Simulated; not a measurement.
# Relaxation around Sc on the Sn site in SnO₂

Sc on the Sn site in SnO₂, a crystal with space group P4₂/mnm: charge state −1, in a supercell of 72 atoms. The atoms were relaxed with r²SCAN.

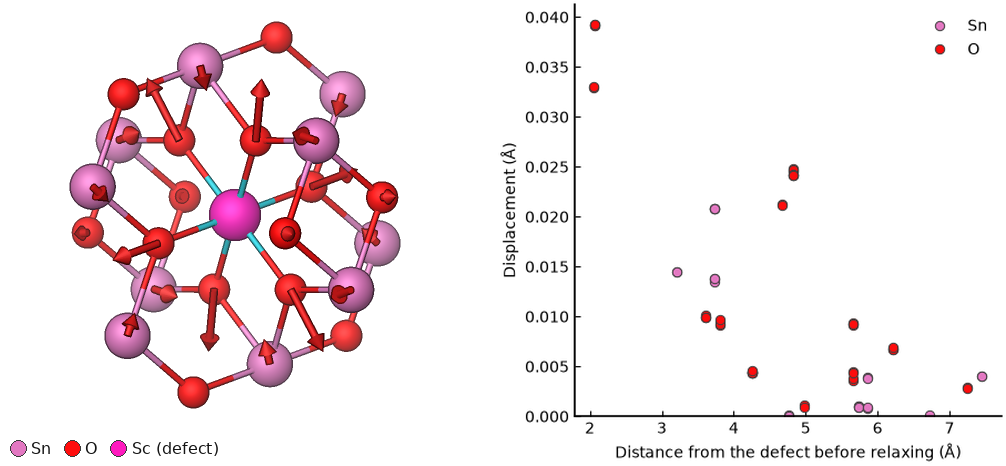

Left: the surroundings of the defect before relaxing, with arrows 38 times as long as the displacements. Right: how far each other atom moves.

The nearest neighbours of the Sc atom are six O. Their distance from it grows from 2.06 to 2.10 Å on average. The largest displacement of another atom is 0.04 Å; beyond 4.8 Å, half the shortest distance between a defect and its periodic image, no atom moves by more than 0.03 Å.

Run time: 2.8 min on 4 threads of Arm Neoverse V1, shared host (relaxation of atoms, r2SCAN, ScSn23O48, 72 atoms, charge -1, k-mesh 1×1×1, cutoff 500 eV).
